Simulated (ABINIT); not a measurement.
## GaN (P6_3mc): one start, several treatments of the self-energy

Aim: compare treatments of exchange, screening and correlation for the gap of GaN (P6_3mc).

Calculated with ABINIT 10.8.3; PBE and many-body steps on it, plane waves.

The database entry behind the starting cell differs from later determinations by our own check (about 0.3 % short, ideal inner coordinate), so it need not match the best structure at ambient conditions.

## (1) The structure

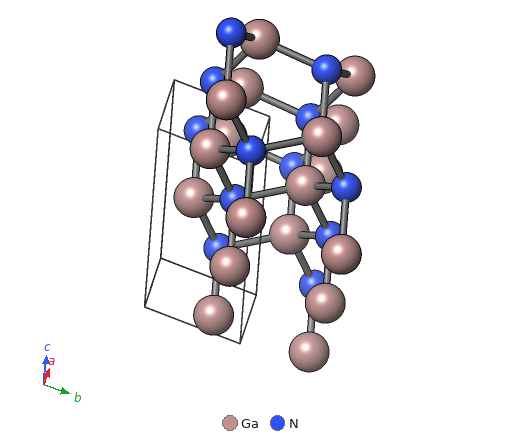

Start, viewed from a free direction; gallium pink, nitrogen blue. 3×2×1 cells are drawn. Some periodic images of atoms are drawn too.

As a file:

```cif
data_structure
_symmetry_space_group_name_H-M 'P 1'
_symmetry_Int_Tables_number 1
_cell_length_a 3.1800
_cell_length_b 3.1800
_cell_length_c 5.1660
_cell_angle_alpha 90.000
_cell_angle_beta 90.000
_cell_angle_gamma 120.000
_cell_volume 45.24
loop_
_atom_site_label
_atom_site_type_symbol
_atom_site_fract_x
_atom_site_fract_y
_atom_site_fract_z
_atom_site_occupancy
Ga1 Ga 0.33333 0.66667 0.00000 1
Ga2 Ga 0.66667 0.33333 0.50000 1
N3 N 0.33333 0.66667 0.37500 1
N4 N 0.66667 0.33333 0.87500 1
```

The cell and positions come from the Crystallography Open Database and are kept as given unless a step says otherwise.

## (2) Empty states on the mesh, 6×6×4 mesh, 88 bands

This step: ABINIT 10.8.3; DFT, PBE, plane waves, norm-conserving pseudopotentials.

The sums over transitions need many empty states on a uniform mesh; this step solves for them.

run.abi

```
acell 3*1.0 Angstrom
rprim 
  3.179999999980 0.000000000005 0.000000000000
  -1.589999999994 2.753960784015 0.000000000000
  0.000000000000 0.000000000000 5.166000000000
ntypat 2
znucl 31 7
natom 4
typat 1 1 2 2
xred 
  0.333333333333 0.666666666667 0.000000000000
  0.666666666667 0.333333333333 0.500000000000
  0.333333333333 0.666666666667 0.375000000000
  0.666666666667 0.333333333333 0.875000000000
pp_dirpath "pseudos"
pseudos "Ga.upf, N.upf"
ecut 36
ngkpt 6 6 4
nshiftk 1
shiftk 0 0 0
kptopt 1
chksymbreak 0
irdden 1
istwfk *1
nband 88
prtvol 0
optdriver 6
gwr_task "HDIAGO"
paral_kgb 0
occopt 1
indata_prefix "in"
outdata_prefix "out"
tmpdata_prefix "tmp"
```

Run with:

```
OMP_NUM_THREADS=1 mpirun -n 4 abinit run.abi > log
```

The log of the run:

```text
.Version 10.8.3 of ABINIT. v10.8.2 released Aug 2026.

 Symmetries : space group P6_3 m c (#186); Bravais hP (primitive hexag.)
[... echo of the input left out ...]
== DATASET  1 ==================================================================
-   mpi_nproc: 4, omp_nthreads: 1 (-1 if OMP is not activated)

--- !DatasetInfo
iteration_state: {dtset: 1, }
dimensions: {natom: 4, nkpt: 21, mband: 88, nsppol: 1, nspinor: 1, nspden: 1, mpw: 3168, }
cutoff_energies: {ecut:  36.0, pawecutdg:  -1.0, }
[...]
Direct band gap semiconductor
 Fundamental gap:     2.006 (eV)
   VBM:     5.475 (eV) at k: [ 0.0000E+00,  0.0000E+00,  0.0000E+00]
   CBM:     7.481 (eV) at k: [ 0.0000E+00,  0.0000E+00,  0.0000E+00]
 Direct gap:         2.006 (eV) at k: [ 0.0000E+00,  0.0000E+00,  0.0000E+00]

== END DATASET(S) ==============================================================
================================================================================

 -outvars: echo values of variables after computation  --------
           etotal      0.0000000000E+00
            nband          88
             nkpt          21
          spgroup         186
 [... the other variables as echoed above ...]

 Calculation completed.
```

The job ended after 2.4 min (4 MPI ranks of Arm Neoverse V1, shared host; peak memory 2.4 GiB; 9.4 min of CPU time).

Numbers from this step:

* gap: 2.006 eV
* k of the valence top: 0, 0, 0
* k of the conduction bottom: 0, 0, 0
* least direct gap: 2.006 eV
* k points computed: 21
* lowest point of the top converged band, above the valence top: 62.0490 eV

On this mesh the gap is 2.006 eV.

The density comes from a self-consistent run that is not shown.

## (3) Screening, 6×6×4 mesh, 80 bands, screening to 152.4 eV

The RPA dielectric matrix is built and inverted for each q.

This step: RPA screening on PBE, plane waves, norm-conserving pseudopotentials.

Edit run.abi of step 2 so:

```diff
@@ -22,10 +22,11 @@
 chksymbreak 0
-irdden 1
 istwfk *1
-nband 88
-prtvol 0
-optdriver 6
-gwr_task "HDIAGO"
-paral_kgb 0
 occopt 1
+irdwfk 1
+optdriver 3
+nband 80
+ecuteps 5.6
+inclvkb 2
+awtr 1
+symchi 1
 indata_prefix "in"
```

The log of the run:

```text
.Version 10.8.3 of ABINIT. v10.8.2 released Aug 2026.

 Symmetries : space group P6_3 m c (#186); Bravais hP (primitive hexag.)
[... echo of the input left out ...]
== DATASET  1 ==================================================================
-   mpi_nproc: 4, omp_nthreads: 1 (-1 if OMP is not activated)

--- !DatasetInfo
iteration_state: {dtset: 1, }
dimensions: {natom: 4, nkpt: 21, mband: 80, nsppol: 1, nspinor: 1, nspden: 1, mpw: 3168, }
cutoff_energies: {ecut:  36.0, pawecutdg:  -1.0, }
electrons: {nelect:   3.60000000E+01, charge:   0.00000000E+00, occopt:   1.00000000E+00, tsmear:   1.00000000E-02, }

 SCREENING: Calculation of the susceptibility and dielectric matrices

 Based on a program developped by R.W. Godby, V. Olevano, G. Onida, and L. Reining.
 Incorporated in ABINIT by V. Olevano, G.-M. Rignanese, and M. Torrent.
.Using double precision arithmetic ; gwpc =  8

[... cell and pseudopotentials left out ...]
--------------------------------------------------------------------------------

 ==== K-mesh for the wavefunctions ====
 Number of points in the irreducible wedge :    21
[... list of points left out ...]
 Together with 12 symmetry operations and time-reversal symmetry
 yields   144 points in the full Brillouin Zone.

 ==== Q-mesh for the screening function ====
 Number of points in the irreducible wedge :    21
[... list of points left out ...]
 Together with 12 symmetry operations and time-reversal symmetry
 yields   144 points in the full Brillouin Zone.

 setmesh: FFT mesh size selected  =    20x   20x   40
          total number of points  =        16000

 vcoul_init : cutoff-mode = AUXILIARY_FUNCTION
 q-points for optical limit:   1
     1)      0.000010    0.000020    0.000030

- screening: taking advantage of time-reversal symmetry
- Maximum band index for partially occupied states nbvw = 18
- Remaining bands to be divided among processors   nbcw = 62
- Number of bands treated by each node ~15

 Number of electrons calculated from density =   36.0000; Expected =   36.0000
 average of density, n =  0.117914
 r_s =    1.2651
 omega_plasma =   33.1237 [eV]

 calculating chi0 at frequencies [eV] :
  1    0.000000E+00    0.000000E+00
  2    0.000000E+00    3.312371E+01

--------------------------------------------------------------------------------
  q-point number  1        q = ( 0.000000, 0.000000, 0.000000) [r.l.u.]
--------------------------------------------------------------------------------
[... chi0 elements left out ...]
 For q-point:  0.000010 0.000020 0.000030
  dielectric constant =   5.7735
  dielectric constant without local fields =   6.2146

  Average fulfillment of the sum rule on Im[epsilon] for q-point    1 :     48.13  [%]
[... wings left out ...]
  q-point number  2        q = ( 0.166667, 0.000000, 0.000000) [r.l.u.]
--------------------------------------------------------------------------------
[... chi0 elements left out ...]
  Average fulfillment of the sum rule on Im[epsilon] for q-point    2 :     62.44  [%]

 [... 19 further q-points ...]
```

The job ended after 2.3 min (4 MPI ranks; peak memory 1.2 GiB; 9.4 min of CPU time).

Numbers from this step:

| Item | Value |
| --- | --- |
| ε∞ with local fields, on this mesh, along the program's q direction | 5.774 |
| the same without local fields | 6.215 |
| plasma frequency | 33.12 eV |
| plane waves in the screening matrix | 197 |

Local fields lower ε∞ by 7 %.

## (4) G0W0, Godby-Needs plasmon pole

The self-energy is evaluated for the states that the input lists, and the levels follow from it, in one-shot runs by the linearised quasiparticle equation.

This step: G0W0 on PBE, plane waves, norm-conserving pseudopotentials.

Edit run.abi of step 3 so:

```diff
@@ -25,8 +25,15 @@
 irdwfk 1
-optdriver 3
+optdriver 4
 nband 80
+gwcalctyp 0
+ecutsigx 36
+symsigma 1
+nkptgw 1
+kptgw 
+  0.0000000000 0.0000000000 0.0000000000
+bdgw 
+  17 20
 ecuteps 5.6
-inclvkb 2
-awtr 1
-symchi 1
+irdscr 1
+ppmodel 1
 indata_prefix "in"
```

The log of the run:

```text
.Version 10.8.3 of ABINIT. v10.8.2 released Aug 2026.

 Symmetries : space group P6_3 m c (#186); Bravais hP (primitive hexag.)
[... echo of the input left out ...]
== DATASET  1 ==================================================================
-   mpi_nproc: 4, omp_nthreads: 1 (-1 if OMP is not activated)

--- !DatasetInfo
iteration_state: {dtset: 1, }
dimensions: {natom: 4, nkpt: 21, mband: 80, nsppol: 1, nspinor: 1, nspden: 1, mpw: 3168, }
cutoff_energies: {ecut:  36.0, pawecutdg:  -1.0, }
electrons: {nelect:   3.60000000E+01, charge:   0.00000000E+00, occopt:   1.00000000E+00, tsmear:   1.00000000E-02, }

 SIGMA: Calculation of the GW corrections

 Based on a program developped by R.W. Godby, V. Olevano, G. Onida, and L. Reining.
 Incorporated in ABINIT by V. Olevano, G.-M. Rignanese, and M. Torrent.
.Using double precision arithmetic ; gwpc =  8

[... cell and pseudopotentials left out ...]
--------------------------------------------------------------------------------

 ==== K-mesh for the wavefunctions ====
 Number of points in the irreducible wedge :    21
[... list of points left out ...]
 Together with 12 symmetry operations and time-reversal symmetry
 yields   144 points in the full Brillouin Zone.

 ==== Q-mesh for screening function ====
 Number of points in the irreducible wedge :    21
[... list of points left out ...]
 Together with 12 symmetry operations and time-reversal symmetry
 yields   144 points in the full Brillouin Zone.

 vcoul_init : cutoff-mode = AUXILIARY_FUNCTION
 q-points for optical limit:   1
     1)      0.000010    0.000020    0.000030
 setmesh: FFT mesh size selected  =    30x   30x   54
          total number of points  =        48600

 Number of electrons calculated from density =   36.0000; Expected =   36.0000
 average of density, n =  0.117914
 r_s =    1.2651
 omega_plasma =   33.1237 [eV]

 === KS Band Gaps ===
  >>>> For spin  1
   Minimum direct gap =   2.0056 [eV], located at k-point      :   0.0000  0.0000  0.0000
   Fundamental gap    =   2.0056 [eV], Top of valence bands at :   0.0000  0.0000  0.0000
                                       Bottom of conduction at :   0.0000  0.0000  0.0000
 SIGMA fundamental parameters:
 PLASMON POLE MODEL  1
 number of plane-waves for SigmaX                 3153
 number of plane-waves for SigmaC and W            197
 number of plane-waves for wavefunctions          3153
 number of bands                                    80
 number of independent spin polarizations            1
 number of spinorial components                      1
 number of k-points in IBZ                          21
 number of q-points in IBZ                          21
 number of symmetry operations                      12
 number of k-points in BZ                          144
 number of q-points in BZ                          144
 number of frequencies for dSigma/dE                 9
 frequency step for dSigma/dE [eV]                0.25
 number of omega for Sigma on real axis              0
 max omega for Sigma on real axis  [eV]           0.00
 zcut for avoiding poles [eV]                     0.10

 EPSILON^-1 parameters (SCR file):
 dimension of the eps^-1 matrix on file            197
 dimension of the eps^-1 matrix used               197
 number of plane-waves for wavefunctions          3153
 number of bands                                    80
 number of q-points in IBZ                          21
 number of frequencies                               2
 number of real frequencies                          1
 number of imag frequencies                          1

 matrix elements of self-energy operator (all in [eV])

 Perturbative Calculation

--- !SelfEnergy_ee
iteration_state: {dtset: 1, }
kpoint     : [   0.000,    0.000,    0.000, ]
spin       : 1
KS_gap     :    2.006
QP_gap     :    2.300
Delta_QP_KS:    0.295
data: !SigmaeeData |
     Band     E0 <VxcDFT>   SigX SigC(E0)      Z dSigC/dE  Sig(E)    E-E0       E
       17   5.475 -18.404 -21.332   3.237   0.798  -0.253 -18.158   0.246   5.721
       18   5.475 -18.404 -21.332   3.237   0.798  -0.253 -18.158   0.246   5.721
       19   7.481 -13.955 -10.011  -3.286   0.822  -0.216 -13.414   0.541   8.022
       20   9.813 -13.421  -8.681  -3.985   0.832  -0.203 -12.793   0.628  10.441

== END DATASET(S) ==============================================================
================================================================================

 -outvars: echo values of variables after computation  --------
           etotal      0.0000000000E+00
            nband          80
             nkpt          21
          spgroup         186
 [... the other variables as echoed above ...]

 Calculation completed.
```

Wall time 6.3 s (4 MPI ranks); peak memory 0.97 GiB; 25 s of CPU time.

This step gave:

* G0W0 gap on the points computed: 2.301 eV
* starting gap on the mesh: 2.006 eV
* k of the valence top: 0, 0, 0
* k of the conduction bottom: 0, 0, 0
* Z at the valence top: 0.798
* Z at the conduction bottom: 0.822
* least direct G0W0 gap on the computed points: 2.301 eV

The gap on the mesh goes from 2.01 eV to 2.30 eV, a correction of +0.30 eV.

## (5) G0W0, Hybertsen-Louie plasmon pole

Edit run.abi of step 4 so:

```diff
@@ -37,3 +37,3 @@
 irdscr 1
-ppmodel 1
+ppmodel 2
 indata_prefix "in"
```

The log of the run:

```text
.Version 10.8.3 of ABINIT. v10.8.2 released Aug 2026.

 Symmetries : space group P6_3 m c (#186); Bravais hP (primitive hexag.)
[... echo of the input left out ...]
== DATASET  1 ==================================================================
-   mpi_nproc: 4, omp_nthreads: 1 (-1 if OMP is not activated)

--- !DatasetInfo
iteration_state: {dtset: 1, }
dimensions: {natom: 4, nkpt: 21, mband: 80, nsppol: 1, nspinor: 1, nspden: 1, mpw: 3168, }
cutoff_energies: {ecut:  36.0, pawecutdg:  -1.0, }
electrons: {nelect:   3.60000000E+01, charge:   0.00000000E+00, occopt:   1.00000000E+00, tsmear:   1.00000000E-02, }

 SIGMA: Calculation of the GW corrections

 Based on a program developped by R.W. Godby, V. Olevano, G. Onida, and L. Reining.
 Incorporated in ABINIT by V. Olevano, G.-M. Rignanese, and M. Torrent.
.Using double precision arithmetic ; gwpc =  8

[... cell and pseudopotentials left out ...]
--------------------------------------------------------------------------------

 ==== K-mesh for the wavefunctions ====
 Number of points in the irreducible wedge :    21
[... list of points left out ...]
 Together with 12 symmetry operations and time-reversal symmetry
 yields   144 points in the full Brillouin Zone.

 ==== Q-mesh for screening function ====
 Number of points in the irreducible wedge :    21
[... list of points left out ...]
 Together with 12 symmetry operations and time-reversal symmetry
 yields   144 points in the full Brillouin Zone.

 vcoul_init : cutoff-mode = AUXILIARY_FUNCTION
 q-points for optical limit:   1
     1)      0.000010    0.000020    0.000030
 setmesh: FFT mesh size selected  =    30x   30x   54
          total number of points  =        48600

 Number of electrons calculated from density =   36.0000; Expected =   36.0000
[...]
number of k-points in IBZ                          21
 number of q-points in IBZ                          21
 number of symmetry operations                      12
 number of k-points in BZ                          144
 number of q-points in BZ                          144
 number of frequencies for dSigma/dE                 9
 frequency step for dSigma/dE [eV]                0.25
 number of omega for Sigma on real axis              0
 max omega for Sigma on real axis  [eV]           0.00
 zcut for avoiding poles [eV]                     0.10

 EPSILON^-1 parameters (SCR file):
 dimension of the eps^-1 matrix on file            197
 dimension of the eps^-1 matrix used               197
 number of plane-waves for wavefunctions          3153
 number of bands                                    80
 number of q-points in IBZ                          21
 number of frequencies                               2
 number of real frequencies                          1
 number of imag frequencies                          1

 matrix elements of self-energy operator (all in [eV])

 Perturbative Calculation

--- !SelfEnergy_ee
iteration_state: {dtset: 1, }
kpoint     : [   0.000,    0.000,    0.000, ]
spin       : 1
KS_gap     :    2.006
QP_gap     :    2.347
Delta_QP_KS:    0.342
data: !SigmaeeData |
     Band     E0 <VxcDFT>   SigX SigC(E0)      Z dSigC/dE  Sig(E)    E-E0       E
       17   5.475 -18.404 -21.332   2.890   0.864  -0.158 -18.437  -0.034   5.442
       18   5.475 -18.404 -21.332   2.890   0.864  -0.158 -18.437  -0.034   5.442
       19   7.481 -13.955 -10.011  -3.591   0.873  -0.145 -13.647   0.308   7.789
       20   9.813 -13.421  -8.681  -4.231   0.875  -0.143 -12.976   0.446  10.258

== END DATASET(S) ==============================================================
================================================================================

 -outvars: echo values of variables after computation  --------
           etotal      0.0000000000E+00
            nband          80
             nkpt          21
          spgroup         186
 [... the other variables as echoed above ...]

 Calculation completed.
```

Run time: 6.3 s. Hardware: 4 MPI ranks; peak memory 0.95 GiB; 25 s of CPU time.

This step gave:

| Quantity | Value |
| --- | --- |
| G0W0 gap on the points computed | 2.347 eV |
| starting gap on the mesh | 2.006 eV |
| k of the valence top | 0, 0, 0 |
| k of the conduction bottom | 0, 0, 0 |
| Z at the valence top | 0.864 |
| Z at the conduction bottom | 0.873 |
| least direct G0W0 gap on the computed points | 2.347 eV |

Against G0W0 in ABINIT (6×6×4 mesh, 80 bands, screening to 152.4 eV, Godby-Needs plasmon pole), the gap moves by +0.046 eV.

## (6) G0W0, von der Linden-Horsch plasmon pole

Edit run.abi of step 5 so:

```diff
@@ -37,3 +37,3 @@
 irdscr 1
-ppmodel 2
+ppmodel 3
 indata_prefix "in"
```

The log of the run:

```text
.Version 10.8.3 of ABINIT. v10.8.2 released Aug 2026.

 Symmetries : space group P6_3 m c (#186); Bravais hP (primitive hexag.)
[... echo of the input left out ...]
== DATASET  1 ==================================================================
-   mpi_nproc: 4, omp_nthreads: 1 (-1 if OMP is not activated)

--- !DatasetInfo
iteration_state: {dtset: 1, }
dimensions: {natom: 4, nkpt: 21, mband: 80, nsppol: 1, nspinor: 1, nspden: 1, mpw: 3168, }
cutoff_energies: {ecut:  36.0, pawecutdg:  -1.0, }
[...]
18   5.475 -18.404 -21.332   3.007   0.852  -0.174 -18.337   0.067   5.542
       19   7.481 -13.955 -10.011  -3.617   0.874  -0.144 -13.669   0.286   7.767
       20   9.813 -13.421  -8.681  -4.313   0.882  -0.134 -13.044   0.377  10.190

== END DATASET(S) ==============================================================
================================================================================

 -outvars: echo values of variables after computation  --------
           etotal      0.0000000000E+00
            nband          80
             nkpt          21
          spgroup         186
 [... the other variables as echoed above ...]

 Calculation completed.
```

Wall time 5 s (4 MPI ranks); peak memory 0.83 GiB; 20 s of CPU time.

This step gave:

```yaml
g0w0_gap_on_the_points_computed: 2.225 eV
starting_gap_on_the_mesh: 2.006 eV
k_of_the_valence_top: 0, 0, 0
k_of_the_conduction_bottom: 0, 0, 0
least_direct_g0w0_gap_on_the_computed_points: 2.225 eV
```

Against G0W0 in ABINIT (6×6×4 mesh, 80 bands, screening to 152.4 eV, Godby-Needs plasmon pole), the gap moves by −0.076 eV.

## (7) G0W0, Engel-Farid plasmon pole

Edit run.abi of step 6 so:

```diff
@@ -37,3 +37,3 @@
 irdscr 1
-ppmodel 3
+ppmodel 4
 indata_prefix "in"
```

The log of the run:

```text
.Version 10.8.3 of ABINIT. v10.8.2 released Aug 2026.

 Symmetries : space group P6_3 m c (#186); Bravais hP (primitive hexag.)
[... echo of the input left out ...]
== DATASET  1 ==================================================================
-   mpi_nproc: 4, omp_nthreads: 1 (-1 if OMP is not activated)

--- !DatasetInfo
iteration_state: {dtset: 1, }
dimensions: {natom: 4, nkpt: 21, mband: 80, nsppol: 1, nspinor: 1, nspden: 1, mpw: 3168, }
cutoff_energies: {ecut:  36.0, pawecutdg:  -1.0, }
[...]
18   5.475 -18.404 -21.332   3.109   0.818  -0.223 -18.256   0.148   5.623
       19   7.481 -13.955 -10.011  -3.480   0.842  -0.187 -13.564   0.391   7.872
       20   9.813 -13.421  -8.681  -4.158   0.849  -0.178 -12.926   0.495  10.308

== END DATASET(S) ==============================================================
================================================================================

 -outvars: echo values of variables after computation  --------
           etotal      0.0000000000E+00
            nband          80
             nkpt          21
          spgroup         186
 [... the other variables as echoed above ...]

 Calculation completed.
```

The job ended after 5 s (4 MPI ranks; peak memory 0.83 GiB).

This step gave:

```yaml
g0w0_gap_on_the_points_computed: 2.249 eV
starting_gap_on_the_mesh: 2.006 eV
k_of_the_valence_top: 0, 0, 0
k_of_the_conduction_bottom: 0, 0, 0
least_direct_g0w0_gap_on_the_computed_points: 2.249 eV
```

Against G0W0 in ABINIT (6×6×4 mesh, 80 bands, screening to 152.4 eV, Godby-Needs plasmon pole), the gap moves by −0.052 eV.

(Part 1 of 2 ends here.)

[Paths, hosts, dates, memory and timing lines, banners, echoed tables and standing remarks are left out of the program output.]

[Logs are printed without paths, hosts, clocks, repeated set-up lines and the standing remarks that a program may print on its own settings, such as how far it seeks lower states.]

[Runs of the session that timed out or met a known fault of the program may be left out.]

[Hosts, paths, dates, database ids (printed as entryN), source tags and the programs' standing remarks are cut or masked in the printed files.]

[G0W0 gaps are taken among the corrected bands and points alone; a level outside them can change the order at an edge.]

[Where the unnamed code stands beside ABINIT at settings called matched, ABINIT's density can come from a denser mesh and the files from another edition; pairs whose starting gaps differed by over 0.03 eV were left out, so agreement reads better than it is.]
